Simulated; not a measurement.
**A series of single points on GaSb**

System: GaSb (F222, 2 atoms in the cell).
Method: DFT PBEsol, scalar-relativistic, plane waves, PAW, PAW set soft_1, no spin polarisation.

The 6 runs differ only in the geometry, by a strain of the cell at fixed fractional positions. Against run 3, the strain is εxx = −0.52 η, εyy = η and εzz = −0.43 η. The structure derives from an entry of the Crystallography Open Database.

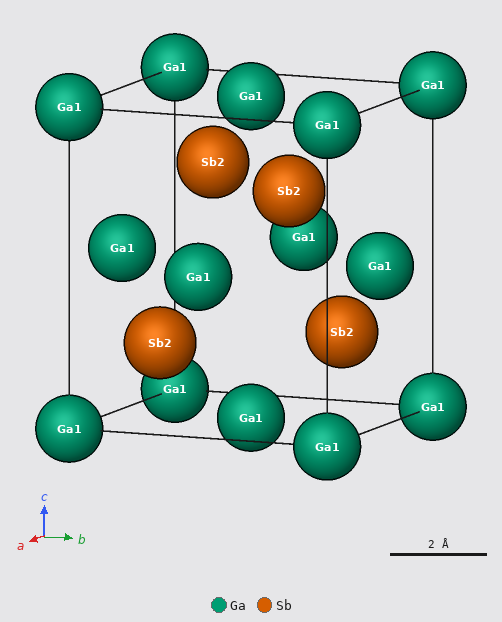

Figure 1. The structure of run 3 (spheres-only view of the cell 4 times as large as that of the calculation, set on its symmetry axes, seen slightly off an axis; atoms are numbered from 1 in the order of the input).

## Input of run 3
```yaml
crystal:
  lattice:
    - [0.0, 2.9427631335, 3.4164218315]
    - [2.8054464067, 0.0, 3.4164218315]
    - [2.8054464067, 2.9427631335, 0.0]
  atoms:
    - { symbol: Ga, position: [0.0, 0.0, 0.0] }
    - { symbol: Sb, position: [0.75, 0.75, 0.75] }
basis:
  ecutwfc: 420
kpoints:
  mp_grid: { grid: [12, 12, 12] }
hamiltonian:
  xc: pbesol
  pseudopotentials: { kind: paw, paw: { folder: soft_1 } }
scf:
  occupations: { method: gaussian, width: 0.15 }
output:
  forces: true
  stress: true
  eigenvalues: true
```

Command:
```bash
dft run input.yaml --threads 1 --pin off --max-ram 2048MiB --backend cpu --events-out ev --progress --plain --runs-dir out
```

Run 2 differs from it as follows:
```diff
-    - [0.0, 2.9427631335, 3.4164218315]
-    - [2.8054464067, 0.0, 3.4164218315]
-    - [2.8054464067, 2.9427631335, 0.0]
+    - [0.0, 2.8309546307, 3.4723260829]
+    - [2.8613506581, 0.0, 3.4723260829]
+    - [2.8613506581, 2.8309546307, 0.0]
```

## Results, with one run withheld

```tsv
run	strain parameter η (%)	free energy per atom, from the lowest run given (meV)	pressure (GPa)
1	−7.6093	83.94	0.74
2	−3.7994	?	?
3	0.0000	18.36	0.48
4	3.8098	0.00	0.29
5	11.4191	8.04	0.09
6	15.2289	37.06	0.12
```

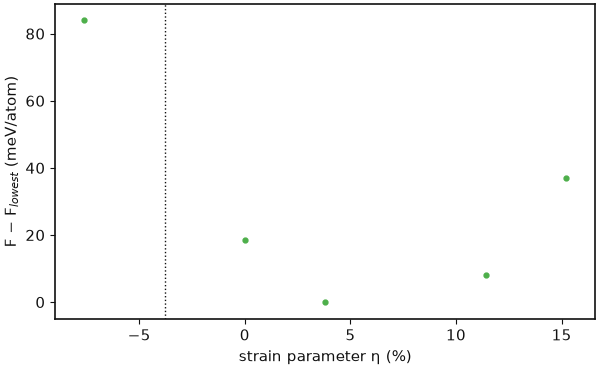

Figure 2. Free energy per atom of the runs given; the dotted line marks run 2.

Estimate the energy of run 2 from the others.

A cubic polynomial in the coordinate, fitted to the 5 runs given, misses them by at most 0.47 meV per atom. With x = η − 4.5697, it reads F = −1.5053 − 2.2361 x + 0.47674 x² + 0.0068949 x³ (meV per atom). At run 2 it gives 46.56 meV per atom, and the run itself gives 47.85. The fit has its minimum at η = 6.8064 %. So low a polynomial doesn't follow these energies more closely.

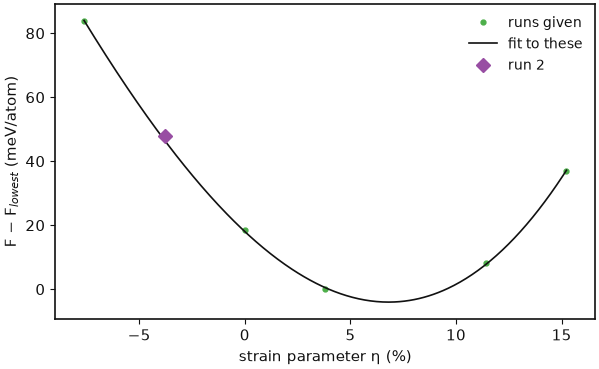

Figure 3. The fit and the withheld run.

## Output, shortened to warnings, some set-up lines, iterations and results (run 2)
```
Warning: [file] the record states the generating functional pbe (its physics header spells it `PBE`), which answers neither for hamiltonian.xc's functional nor for the pbesol family's — results may be inconsistent (PPs are generated against a specific XC)
Warning: [file] the record states the generating functional pbe (its physics header spells it `PBE`), which answers neither for hamiltonian.xc's functional nor for the pbesol family's — results may be inconsistent (PPs are generated against a specific XC)
Basis set: ecut = 420 eV, 1095 PW (Γ), exchange–correlation on 60×64×54 points (8 copies of the dense FFT grid, shifted against one another)
Symmetry: 4 space group operations
k-points: 280 of 1728 (time reversal used)
Initial density: superposition of atomic densities (chi_scale 0.1, normalization cell, long waves kept (reshape's long-wave potential 0.00 eV rms))
[...]
SCF iter   1: F=—  HF=-10151.455514 eV  |F-HF|=—  |Δ(HF+E_count)|=         —  Δρ=3.06e-2  dr2=3.82e-1  ethr=3.10e-3  ⟨swp⟩=5.9  Hψ=26839  notcnv=0
SCF iter   2: F=—  HF=-10151.410407 eV  |F-HF|=—  |Δ(HF+E_count)|=   4.51e-2  Δρ=1.91e-2  dr2=1.74e-1  ethr=1.36e-3  ⟨swp⟩=1.5  Hψ=7480  notcnv=0
SCF iter   3: F=—  HF=-10151.370692 eV  |F-HF|=—  |Δ(HF+E_count)|=   3.97e-2  Δρ=2.95e-3  dr2=1.11e-2  ethr=6.21e-4  ⟨swp⟩=2.8  Hψ=9124  notcnv=0
SCF iter   4: F=—  HF=-10151.370716 eV  |F-HF|=—  |Δ(HF+E_count)|=   2.45e-5  Δρ=1.18e-3  dr2=1.60e-3  ethr=3.98e-5  ⟨swp⟩=2.8  Hψ=7344  notcnv=0
SCF iter   5: F=—  HF=-10151.371283 eV  |F-HF|=—  |Δ(HF+E_count)|=   5.66e-4  Δρ=4.66e-4  dr2=1.02e-4  ethr=5.71e-6  ⟨swp⟩=2.0  Hψ=7564  notcnv=0
SCF iter   6: F=—  HF=-10151.371145 eV  |F-HF|=—  |Δ(HF+E_count)|=   1.37e-4  Δρ=2.56e-4  dr2=1.97e-5  ethr=3.66e-7  ⟨swp⟩=2.0  Hψ=7563  notcnv=0
SCF iter   7: F=—  HF=-10151.371184 eV  |F-HF|=—  |Δ(HF+E_count)|=   3.87e-5  Δρ=6.19e-5  dr2=1.81e-6  ethr=7.02e-8  ⟨swp⟩=2.0  Hψ=8977  notcnv=0
SCF iter   8: F=—  HF=-10151.371186 eV  |F-HF|=—  |Δ(HF+E_count)|=   1.62e-6  Δρ=1.93e-5  dr2=1.86e-7  ethr=6.48e-9  ⟨swp⟩=2.0  Hψ=8976  notcnv=0
SCF iter   9: F=-10151.371186 eV  HF=-10151.371186 eV  |F-HF|=2.81e-8  |Δ(HF+E_count)|=   2.84e-7  Δρ=5.35e-6  dr2=1.66e-8  ethr=3.57e-10  ⟨swp⟩=6.4  Hψ=24376  notcnv=0
SCF 1 converged in 9 iterations: F = -10151.371186 eV  dr2 = 1.66e-8
SCF converged after 9 iterations
Free energy (F): -10151.371186 eV
Harris-Foulkes:  -10151.371186 eV  (|F-HF|=2.81e-8)
Internal energy: -10151.368772 eV  (E = F + TS)
E sigma→0 (E₀):  -10151.369979 eV
Entropy (-TS):   -0.002414 eV (-1.207 meV/atom)
Fermi energy:    8.193456 eV
--- Per-component energies (eV) ---
  E_band       = -255.117651
  E_kinetic    = 275.811853
  E_local      = -3328.624629  (includes V_loc(G=0)·N_el)
  E_nonlocal   = 299.121498
  E_hartree    = 1704.537118
  E_xc         = -160.558952
  E_vxc        = -146.263801  (∫ρ·V_xc dr)
  E_paw        = -6419.801836  (= ΣΔE_a)
  E_vpaw       = -764.238481  (= ΣTr[D̂ρ^β])
  E_aug_tail   = -0.000096  (compensation charges beyond the density's cutoff)
  E_ewald      = -2523.048563
  E_core_change = 1.194834  (= ΣΔE_core)
  E_smearing   = -0.002414  (= −TS)
  E_closure    = 0.000000  (closes the sum)
  Σ components = -10151.371186   (vs F -10151.371186, Δ=0.00e0)
--- Forces (eV/Å), atoms counted from 1 ---
  atom   1  Ga     0.00000000     0.00000000     0.00000000
  atom   2  Sb     0.00000000     0.00000000     0.00000000
  max |Σ_I F_I| component: 0.00e0 eV/Å
--- Stress (GPa, compression-positive) ---
        4.219754       0.000000       0.000000
        0.000000       4.282657       0.000000
        0.000000       0.000000      -6.548922
  P = ⅓ Tr σ = 0.6512 GPa (6.512 kbar)
```

Warnings of the run: the PAW datasets were made with another functional.

Run times: 6 timed runs behind this (PBEsol single point; inputs of 2 atoms) took 47 to 55 s of wall time each (median 50 s), on one thread of Arm Neoverse N1. The hosts were shared, and the program was a development build.
